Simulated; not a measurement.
## Do the potentials matter for GW? NaI (Fm-3m) at Γ

Wanted: the error that frozen cores and pseudisation leave in GW for NaI (Fm-3m).

Main program and level: unnamed code; G0W0 on PBE, plane waves, several kinds of atomic data.

### 1. Set-up

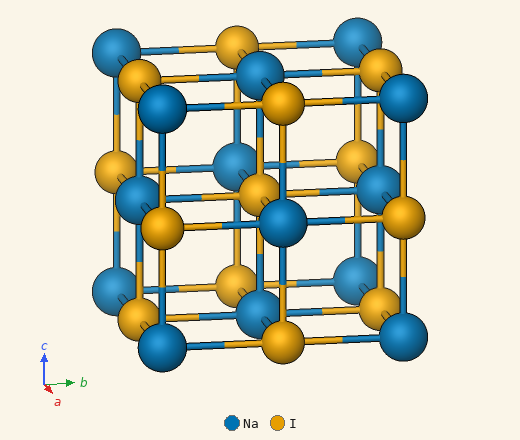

The cell as given, slightly off an axis (sodium blue, iodine orange). This picture shows the conventional cell, with its axes. Some periodic images of atoms are drawn too.

The cell and positions come from the Crystallography Open Database and are kept as given unless a step says otherwise. Spin-orbit coupling is left out unless a step names it.

### 2. PAW set soft_1 data

G0W0 replaces the xc potential by the self-energy, built once from these orbitals. Only a window of levels is corrected, while the sums run over the empty bands that the input names. This step takes PAW set soft_1 files.

This step: G0W0 on PBE, plane waves, PAW; PAW set soft_1.

The input, input.yaml:

```yaml
crystal:
  lattice:
    - [0.0, 3.2364, 3.2364]
    - [3.2364, 0.0, 3.2364]
    - [3.2364, 3.2364, 0.0]
  atoms:
    - { symbol: Na, position: [0.0, 0.0, 0.0] }
    - { symbol: I, position: [0.5, 0.5, 0.5] }
kpoints:
  mp_grid: { grid: [4, 4, 4] }
hamiltonian:
  xc: pbe
  pseudopotentials: { kind: paw, paw: { folder: soft_1 } }
scf:
  occupations: { method: fixed }
gw:
  n_empty_bands: 282
  ecut_chi: 150.0
  qp_bands: [v6, c3]
  qp_kpoints: [[0, 0, 0]]
  screening: { model: contour_deformation }
```

On the command line:

```console
$ dft run input.yaml --threads 2 --pin off --max-ram 73728MiB --backend cuda --events-out ev --progress --plain --runs-dir out --devices 1 --max-vram 13GiB
```

Numbers of over 12 decimals in the logs are rounded to 6 here.

Log:

```text
GPUs: using 1 of 1 available (devices: 1).
Engine: dft, x86_64-unknown-linux-gnu
Pseudopotentials: kind: paw
Pseudopotential: Na, paw, valence charge 9, recommended cutoff 420 eV (normal), soft_1/Na.paw
Pseudopotential: I, paw, valence charge 17, recommended cutoff 420 eV (normal), soft_1/I.paw
Functional definition: PBE
  parameter kappa = 0.804
  parameter beta = 0.066725
  exchange = pbe_x(kappa = kappa, mu = beta*pi^2/3)
  correlation = pbe_c(beta = beta)
device memory: the entry about to start is reckoned to put 0.7 GiB on a device that reports 43.4 GiB free (of which the cap on the GPU budget leaves the run 13.0 GiB)
GPU FFT provider: cuFFT
GPU libraries: cuBLAS 13.8.2, cuFFT 12.4.0, cuSOLVER 12.3.4
Crystal: 2 atoms, lattice volume = 67.798 Å³
Basis set: ecut = 420 eV, 1363 PW (Γ)
Bands: 17, of which v1, the nominal top of the filled ones, is band 13 counted from 1 (12 counted from 0)
Symmetry: 48 space group operations
Space group: Fm-3m (ITA 225), of the structure as read, at distance tolerance 4.1e-5 Å
k-points: 8 of 64
Non-local potential: Na, projectors of the file, l = 0: 3, l = 1: 2, l = 2: 1
Non-local potential: I, projectors of the file, l = 0: 2, l = 1: 2, l = 2: 2, l = 3: 1
PAW form: soft (Blöchl's): semilocal exchange-correlation on the pseudo side does not see the compensation charge
PAW one-centre angular grid: Na, 110 points (default); XC on 64 Gauss nodes
PAW one-centre angular grid: I, 590 points (default); XC on 64 Gauss nodes
Initial density: superposition of atomic densities (chi_scale 0.1, normalization cell, long waves kept (reshape's long-wave potential 0.00 eV rms))
Initial wavefunctions: pseudopotential atomic-orbital guess
GPU buffer pool allocated for 32768 grid points (all kernels)
GPU transforms: local potential and band sums: pruned to the plane-wave sphere, on 30×32×32
Functional: x = pbe(κ = 0.804, μ = 0.219515), c = pbe(β = 0.066725)
SCF iter   1: F=—  HF=-9003.136435 eV  |F-HF|=—  |Δ(HF+E_count)|=         —  Δρ=6.09e-2  dr2=2.33e0  ethr=3.10e-3  ⟨swp⟩=4.8  Hψ=634  notcnv=0  defer=11
preconditioner: auto → none  [insulator: Δε(μ)=2.478 eV  Ē_g=9.770 eV  n_scr=14 (ndim 8)  ℏωp=12.8 eV  f_vac=0.007  ε∞_Penn≈2.7]
SCF iter   2: F=—  HF=-9001.991035 eV  |F-HF|=—  |Δ(HF+E_count)|=    1.15e0  Δρ=1.18e-2  dr2=9.85e-2  ethr=3.10e-3  ⟨swp⟩=3.0  Hψ=362  notcnv=0  defer=8
SCF iter   3: F=—  HF=-9001.979176 eV  |F-HF|=—  |Δ(HF+E_count)|=   1.19e-2  Δρ=4.82e-3  dr2=1.30e-2  ethr=3.79e-4  ⟨swp⟩=2.2  Hψ=214  notcnv=0  defer=12
SCF iter   4: F=—  HF=-9001.983549 eV  |F-HF|=—  |Δ(HF+E_count)|=   4.37e-3  Δρ=1.13e-3  dr2=1.13e-3  ethr=5.01e-5  ⟨swp⟩=3.0  Hψ=276  notcnv=0  defer=12
SCF iter   5: F=—  HF=-9001.983497 eV  |F-HF|=—  |Δ(HF+E_count)|=   5.11e-5  Δρ=2.05e-4  dr2=1.99e-5  ethr=4.33e-6  ⟨swp⟩=2.0  Hψ=243  notcnv=0  defer=12
SCF iter   6: F=—  HF=-9001.983516 eV  |F-HF|=—  |Δ(HF+E_count)|=   1.83e-5  Δρ=1.55e-5  dr2=1.28e-7  ethr=7.65e-8  ⟨swp⟩=2.0  Hψ=183  notcnv=0  defer=12
SCF iter   7: F=-9001.983516 eV  HF=-9001.983516 eV  |F-HF|=2.71e-9  |Δ(HF+E_count)|=   2.39e-7  Δρ=2.23e-6  dr2=2.52e-9  ethr=3.85e-10  ⟨swp⟩=7.5  Hψ=631  notcnv=0
SCF 1 converged in 7 iterations: F = -9001.983516 eV  dr2 = 2.52e-9
[...]
device memory: the entry about to start is reckoned to put 1.0 GiB on a device that reports 43.4 GiB free (of which the cap on the GPU budget leaves the run 13.0 GiB)
NSCF: frozen V_eff on 8 k-points
[...]
device memory: the entry about to start is reckoned to put 2.7 GiB on a device that reports 43.4 GiB free (of which the cap on the GPU budget leaves the run 13.0 GiB)
NSCF: frozen V_eff on 8 k-points
G₀W₀ screening: q 1/8
[... further progress lines ...]
device memory: the entry about to start is reckoned to put 0.3 GiB on a device that reports 43.3 GiB free (of which the cap on the GPU budget leaves the run 13.0 GiB)
NSCF: frozen V_eff on 1 k-points
SCF converged after 7 iterations
Free energy (F): -9001.983516 eV
Harris-Foulkes:  -9001.983516 eV  (|F-HF|=2.71e-9)
Internal energy: -9001.983516 eV  (E = F + TS)
E sigma→0 (E₀):  -9001.983516 eV
Fermi energy:    3.055254 eV
--- Per-component energies (eV) ---
  E_band       = -613.880468
  E_kinetic    = 272.708820
  E_local      = -3683.274883  (includes V_loc(G=0)·N_el)
  E_nonlocal   = 394.603468
  E_hartree    = 1495.287610
  E_xc         = -145.165856
  E_vxc        = -158.950391  (∫ρ·V_xc dr)
  E_paw        = -5078.290080  (= ΣΔE_a)
  E_vpaw       = -429.542124  (= ΣTr[D̂ρ^β])
  E_aug_tail   = -0.002476  (compensation charges beyond the density's cutoff)
  E_ewald      = -2257.850118
  E_smearing   = -0.000000  (= −TS)
  E_closure    = -0.000000  (closes the sum)
  Σ components = -9001.983516   (vs F -9001.983516, Δ=0.00e0)
--- Band table (eV; the first three rows and the last of 8) ---
  k-point 0: bands = [... 9 lower, -7.9610, 3.0553, 3.0553, 3.0553, 6.6969, 11.0141, 11.0141, 11.0141]
  k-point 1: bands = [... 9 lower, -7.8110, 1.7657, 2.9087, 2.9087, 7.9840, 10.5717, 11.0464, 11.0464]
  k-point 2: bands = [... 9 lower, -7.6485, 0.8769, 2.7745, 2.7745, 8.1527, 10.5193, 10.5193, 11.7881]
  k-point 7: bands = [... 9 lower, -7.5631, 1.6501, 1.6501, 2.1245, 8.8845, 10.5525, 10.5525, 10.9763]
--- G₀W₀: contour deformation, 6 samples at zero and on the imaginary axis and 6 off it, 64 q-points, 282 empty bands' worth ---
  eigenvalues of the whole cell's RPA ε∞ on this k-mesh (on a slab, of 1 + 4πα/V) = 3.2068, 3.2068, 3.2068; static W/v taken at q = 0 is 0.311833
  bands read: the sum over 295 bands ends inside a degenerate multiplet in 1 slot, whose members it reads at an even weight; the widest, k=7: bands 295 to 296 (counted from 1) at 1/2 each
  `?` marks the rows in doubt; gw_qp.tsv's column doubts and the gw_qp event give each row's grounds
    ik  band        ε_KS         Σx   Σc(E_QP)       V_xc       Z   E_QP_lin       E_QP  E_QP is
     0     8    -19.3913   -45.1822     8.3731   -32.1673  0.7741   -24.6467   -24.0331  root ?
     0     9    -19.3913   -45.1822     8.3731   -32.1673  0.7741   -24.6467   -24.0331  root ?
     0    10     -7.9610   -23.5363     5.6429   -16.5380  0.7876    -9.4228    -9.3164  root ?
     0    11      3.0553   -17.5635     1.5173   -14.5437  0.7915     1.5186     1.5527  root
     0    12      3.0553   -17.5635     1.5173   -14.5437  0.7915     1.5186     1.5527  root
     0    13      3.0553   -17.5635     1.5173   -14.5437  0.7915     1.5186     1.5527  root
     0    14      6.6969    -5.2734    -3.3150    -9.0698  0.8328     7.1807     7.1783  root
     0    15     11.0141    -3.7508    -3.5699    -7.8847  0.8152    11.5827    11.5781  root
     0    16     11.0141    -3.7508    -3.5699    -7.8847  0.8152    11.5827    11.5781  root
```

Wall time 5.7 s (1 × NVIDIA H100 80GB HBM3 (shared by 6 runs) with 2 threads of AMD EPYC 7R13 (Zen 3), shared host); peak memory 1.1 GiB.

In the SCF lines HF is the Harris–Foulkes energy and dr2 the Hartree energy of the density residual, in eV; the loop may stop once dr2 is under the threshold and the program's other checks hold. Hψ counts applications of the Hamiltonian.

Numbers from this step:

* bands summed: 295
* RPA ε∞ on this mesh (eigenvalues): 3.207, 3.207, 3.207
* plane waves in the screening matrix: 283
* q-points in the mesh: 64
* least direct G0W0 gap on the computed points: 5.626 eV

### 3. Hard PAW data

This step: G0W0 on PBE, plane waves, PAW.

Edit input.yaml of step 2 so:

```diff
@@ -12,3 +12,3 @@
   xc: pbe
-  pseudopotentials: { kind: paw, paw: { folder: soft_1 } }
+  pseudopotentials: { kind: paw, source: dft }
 scf:
```

Log:

```text
GPUs: using 1 of 1 available (devices: 1).
[...]
GPU FFT provider: cuFFT
GPU libraries: cuBLAS 13.8.2, cuFFT 12.4.0, cuSOLVER 12.3.4
Crystal: 2 atoms, lattice volume = 67.798 Å³
Basis set: ecut = 700 eV, 2741 PW (Γ)
Bands: 17, of which v1, the nominal top of the filled ones, is band 13 counted from 1 (12 counted from 0)
Symmetry: 48 space group operations
[...]
k-points: 8 of 64
[...]
GPU buffer pool allocated for 91125 grid points (all kernels)
[...]
SCF iter   1: F=—  HF=-9005.858678 eV  |F-HF|=—  |Δ(HF+E_count)|=         —  Δρ=7.92e-2  dr2=2.70e0  ethr=3.10e-3  ⟨swp⟩=4.0  Hψ=539  notcnv=0  defer=4
[...]
SCF iter   7: F=-9004.532440 eV  HF=-9004.532440 eV  |F-HF|=3.85e-9  |Δ(HF+E_count)|=   7.82e-7  Δρ=2.90e-6  dr2=2.66e-9  ethr=3.85e-10  ⟨swp⟩=6.0  Hψ=547  notcnv=0
SCF 1 converged in 7 iterations: F = -9004.532440 eV  dr2 = 2.66e-9
[...]
NSCF: frozen V_eff on 8 k-points
[...]
G₀W₀ screening: q 1/8
[... further progress lines ...]
[...]
SCF converged after 7 iterations
Free energy (F): -9004.532440 eV
[...]
Internal energy: -9004.532440 eV  (E = F + TS)
E sigma→0 (E₀):  -9004.532440 eV
Fermi energy:    2.957222 eV
[...]
--- Band table (eV; the first three rows and the last of 8) ---
  k-point 0: bands = [... 9 lower, -8.0621, 2.9572, 2.9572, 2.9572, 6.5989, 10.9149, 10.9149, 10.9149]
  k-point 1: bands = [... 9 lower, -7.9120, 1.6673, 2.8105, 2.8105, 7.8860, 10.4725, 10.9481, 10.9481]
  k-point 2: bands = [... 9 lower, -7.7496, 0.7781, 2.6762, 2.6762, 8.0545, 10.4220, 10.4220, 11.6898]
  k-point 7: bands = [... 9 lower, -7.6641, 1.5516, 1.5516, 2.0261, 8.7864, 10.4528, 10.4528, 10.8791]
[...]
0     8    -19.4933   -45.1828     8.3404   -32.1679  0.7730   -24.7970   -24.1677  root ?
     0     9    -19.4933   -45.1828     8.3404   -32.1679  0.7730   -24.7970   -24.1677  root ?
     0    10     -8.0621   -23.5358     5.6473   -16.5364  0.7933    -9.5381    -9.4142  root ?
     0    11      2.9572   -17.5577     1.4995   -14.5365  0.7916     1.4004     1.4355  root
     0    12      2.9572   -17.5577     1.4995   -14.5365  0.7916     1.4004     1.4355  root
     0    13      2.9572   -17.5577     1.4995   -14.5365  0.7916     1.4004     1.4355  root
     0    14      6.5989    -5.2680    -3.3305    -9.0643  0.8329     7.0670     7.0647  root
     0    15     10.9149    -3.7328    -3.5728    -7.8602  0.8152    11.4740    11.4696  root
     0    16     10.9149    -3.7328    -3.5728    -7.8602  0.8152    11.4740    11.4696  root
```

Run time: 6.5 s. Hardware: 1 × NVIDIA H100 80GB HBM3 (shared by 6 runs) with 2 threads; peak memory 1.2 GiB.

This step gave:

```yaml
bands_summed: 295
rpa_eps_infinity_on_this_mesh_eigenvalues: 3.211, 3.211, 3.211
plane_waves_in_the_screening_matrix: 283
q_points_in_the_mesh: 64
least_direct_g0w0_gap_on_the_computed_points: 5.629 eV
```

### 4. Norm-conserving data

This step: G0W0 on PBE, plane waves, norm-conserving pseudopotentials.

Edit input.yaml of step 3 so:

```diff
@@ -12,3 +12,3 @@
   xc: pbe
-  pseudopotentials: { kind: paw, source: dft }
+  pseudopotentials: { kind: nc }
 scf:
```

Log:

```text
GPUs: using 1 of 1 available (devices: 1).
[...]
GPU FFT provider: cuFFT
GPU libraries: cuBLAS 13.8.2, cuFFT 12.4.0, cuSOLVER 12.3.4
Crystal: 2 atoms, lattice volume = 67.798 Å³
Basis set: ecut = 1197.300995 eV, 6375 PW (Γ)
Bands: 12, of which v1, the nominal top of the filled ones, is band 8 counted from 1 (7 counted from 0)
Symmetry: 48 space group operations
[...]
k-points: 8 of 64
[...]
0     6      1.8155   -17.4361     1.5934   -14.5238  0.7891     0.4713     0.4967  root
     0     7      1.8155   -17.4361     1.5934   -14.5238  0.7891     0.4713     0.4967  root
     0     8      1.8155   -17.4361     1.5934   -14.5238  0.7891     0.4713     0.4967  root
     0     9      5.4541    -5.2780    -3.2180    -9.0719  0.8311     6.0335     6.0299  root
     0    10      9.7735    -3.4825    -3.5649    -7.6120  0.8131    10.3427    10.3381  root
     0    11      9.7735    -3.4825    -3.5649    -7.6120  0.8131    10.3427    10.3381  root
[key lines of the parts left out:]
SCF converged after 7 iterations
Free energy (F): -1598.408944 eV
Fermi energy:    1.815528 eV
```

The job ended after 9 s (1 × NVIDIA H100 80GB HBM3 (shared by 6 runs) with 2 threads; peak memory 1.4 GiB; 8.3 s of CPU time).

Numbers from this step:

```
bands summed                                 : 290
RPA ε∞ on this mesh (eigenvalues)            : 3.211, 3.211, 3.211
plane waves in the screening matrix          : 283
least direct G0W0 gap on the computed points : 5.533 eV
```

### 5. All-electron data

This step: G0W0 on PBE, plane waves, all-electron datasets made for the crystal.

Edit input.yaml of step 4 so:

```diff
@@ -12,3 +12,3 @@
   xc: pbe
-  pseudopotentials: { kind: nc }
+  pseudopotentials: { kind: all_electron }
 scf:
```

Log:

```text
GPUs: using 1 of 1 available (devices: 1).
[...]
GPU FFT provider: cuFFT
GPU libraries: cuBLAS 13.8.2, cuFFT 12.4.0, cuSOLVER 12.3.4
Crystal: 2 atoms, lattice volume = 67.798 Å³
Basis set: ecut = 2805 eV, 22995 PW (Γ), exchange–correlation on 160×160×160 points (8 copies of the dense FFT grid, shifted against one another)
Bands: 39, of which v1, the nominal top of the filled ones, is band 32 counted from 1 (31 counted from 0)
[...]
0    30      5.8768   -17.5565     1.5076   -14.5466  0.7917     4.3411     4.3744  root
     0    31      5.8768   -17.5565     1.5076   -14.5466  0.7917     4.3411     4.3744  root
     0    32      5.8768   -17.5565     1.5076   -14.5466  0.7917     4.3411     4.3744  root
     0    33      9.5194    -5.2682    -3.3212    -9.0674  0.8329     9.9997     9.9973  root
     0    34     13.8355    -3.7336    -3.5682    -7.8628  0.8154    14.4011    14.3965  root
     0    35     13.8355    -3.7336    -3.5682    -7.8628  0.8154    14.4011    14.3965  root
[key lines of the parts left out:]
SCF converged after 7 iterations
Free energy (F): -198064.510090 eV
Fermi energy:    5.876754 eV
```

The job ended after 23 s (1 × NVIDIA H100 80GB HBM3 (shared by 6 runs) with 2 threads; peak memory 3 GiB).

Numbers from this step:

```
bands summed                                 : 314
RPA ε∞ on this mesh (eigenvalues)            : 3.210, 3.210, 3.210
plane waves in the screening matrix          : 283
least direct G0W0 gap on the computed points : 5.623 eV
```

### 6. The levels at Γ

PBE levels at Γ, in eV from the top filled level at Γ, which need not be the valence top:

| band | PAW set soft_1 | hard PAW | norm-conserving | all-electron |
| --- | --- | --- | --- | --- |
| v6 | -22.447 | -22.451 | -22.466 | -22.449 |
| v5 | -22.447 | -22.451 | -22.466 | -22.449 |
| v4 | -11.016 | -11.019 | -11.025 | -11.017 |
| v3 | 0.000 | 0.000 | 0.000 | 0.000 |
| v2 | 0.000 | 0.000 | 0.000 | 0.000 |
| v1 | 0.000 | 0.000 | 0.000 | 0.000 |
| c1 | 3.642 | 3.642 | 3.639 | 3.643 |
| c2 | 7.959 | 7.958 | 7.958 | 7.959 |
| c3 | 7.959 | 7.958 | 7.958 | 7.959 |

G0W0 levels at Γ, in eV from the top filled level at Γ, which need not be the valence top:

| band | PAW set soft_1 | hard PAW | norm-conserving | all-electron |
| --- | --- | --- | --- | --- |
| v6 | -25.586 | -25.603 | -25.797 | -25.528 |
| v5 | -25.586 | -25.603 | -25.797 | -25.528 |
| v4 | -10.869 | -10.850 | -10.709 | -10.852 |
| v3 | 0.000 | 0.000 | 0.000 | 0.000 |
| v2 | 0.000 | 0.000 | 0.000 | 0.000 |
| v1 | 0.000 | 0.000 | 0.000 | 0.000 |
| c1 | 5.626 | 5.629 | 5.533 | 5.623 |
| c2 | 10.025 | 10.034 | 9.841 | 10.022 |
| c3 | 10.025 | 10.034 | 9.841 | 10.022 |

Times are wall times on 1 × NVIDIA H100 80GB HBM3 (shared by 6 runs) with 2 threads of AMD EPYC 7R13 (Zen 3), shared host, good to a factor of about two.

| data | cutoff (eV) | plane waves | electrons | time | host memory (GiB) |
| --- | --- | --- | --- | --- | --- |
| PAW set soft_1 | 420 | 1363 | 26.0 | 5.7 s | 1.1 |
| hard PAW | 700 | 2741 | 26.0 | 6.5 s | 1.2 |
| norm-conserving | 1197 | 6375 | 16.0 | 9 s | 1.4 |
| all-electron | 2805 | 22995 | 64.0 | 23 s | 3.0 |

### 7. Outcome

| Item | Value |
| --- | --- |
| PAW set soft_1 | direct gap at Γ 5.63 eV (start 3.64 eV) |
| hard PAW | direct gap at Γ 5.63 eV (start 3.64 eV) |
| norm-conserving | direct gap at Γ 5.53 eV (start 3.64 eV) |
| all-electron | direct gap at Γ 5.62 eV (start 3.64 eV) |
| settings | 4×4×4 mesh, 282 empty bands, screening to 150 eV |

Against the all-electron run, the direct G0W0 gap at Γ differs by +0.003 eV (PAW set soft_1), +0.01 eV (hard PAW) and −0.09 eV (norm-conserving), and the starting gap by −0.001, −0.001 and −0.004 eV. The largest difference in any level is −0.27 eV, for v6 on norm-conserving data. All runs share mesh, empty bands and screening cutoff, which are modest; harder data converge more slowly in bands, so part of the differences is basis error. The many-body steps are scalar-relativistic: spin-orbit coupling is not in them.

[Paths, hosts, dates, memory and timing lines, banners, echoed tables and standing remarks are left out of the program output.]

[Logs are printed without paths, hosts, clocks, repeated set-up lines and the standing remarks that a program may print on its own settings, such as how far it seeks lower states.]

[Runs of the session that timed out or met a known fault of the program may be left out.]

[Cells called generated may have been cut or substituted from an entry of the Crystallography Open Database or the Materials Project.]

[Hosts, paths, dates, database ids (printed as entryN), source tags and the programs' standing remarks are cut or masked in the printed files.]
